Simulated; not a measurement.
AlN

```xyz
4
Lattice="3.1130 0.0000 0.0000 -1.5565 2.6959 0.0000 0.0000 0.0000 4.9810" Properties=species:S:1:pos:R:3 pbc="T T T"
Al    1.5565    0.8986    2.4905
Al    0.0000    1.7973    0.0000
N     1.5565    0.8986    4.3833
N     0.0000    1.7973    1.8928
```

Space group P6₃mc.

Computed with Kohn-Sham DFT of a periodic cell, B3LYP, built-in PAW.

The density is the valence pseudo-density of a PAW calculation; it isn't the true density close to the nuclei.

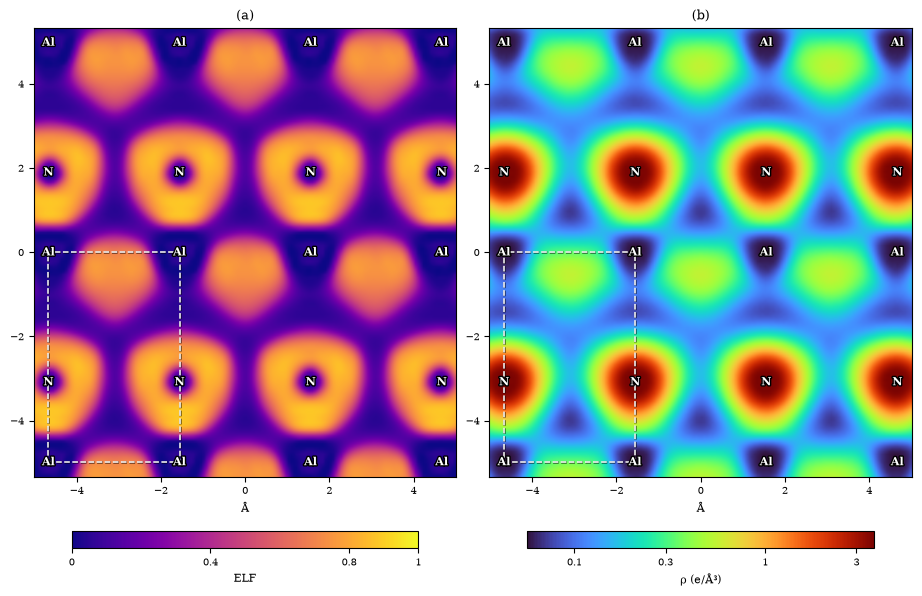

Figure 1. (a) electron localisation function; (b) valence charge density (pseudo) on the (100) plane of the conventional cell.

Question: Describe what can be read from this map.

Answer:
- Atoms in the plane: Al and N.
- Atoms just off the plane (Al, 0.9 Å away and N, 0.9 Å away) can leave unmarked features too.
- Al–N (1.89 Å): the density is about 0.69 e/Å³ at the midpoint; the ELF peaks at about 0.90 between the atoms; a shared but strongly polarised pair.
- Between the atoms the lowest density in this plane is 0.07 e/Å³.

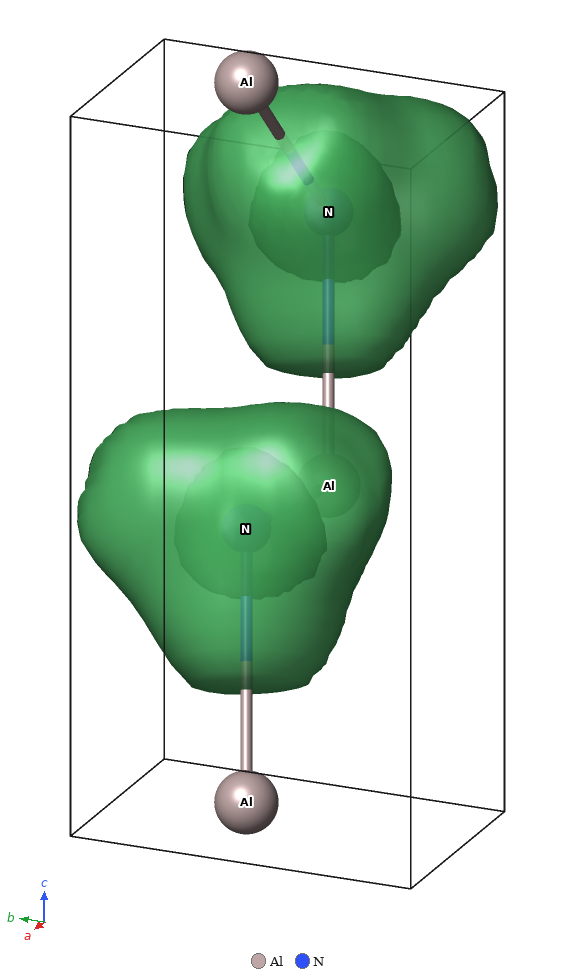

Figure 2. Isosurface of the electron localisation function at 0.75 (green), seen at an oblique angle. Core shells and regions of very low density are left out. Sticks mark near contacts.

Question: Identify the bonds, lone pairs and shells in this picture.

Answer: At this value the surface marks out two regions on N in which the atom's valence shell and bonds are merged, counted in one cell of 4 atoms. Any copies at cell faces, edges or corners count once.

Question: Metal or insulator at this level of theory?

Answer: It is gapped, with a Kohn–Sham gap of 6.2 eV on the k-point mesh, an upper bound to the gap of this method.

Timing: the B3LYP band structure behind this (4 atoms in its input) needed 92 s (wall time) on 2 threads of Arm Neoverse V1, with a peak memory of 0.68 GiB. Launch command: `dft run input.yaml --threads 2 --pin off --max-ram 5632MiB --backend cpu --events-out ev --progress --plain --runs-dir out`. The host was shared with other jobs. The program was a development build.
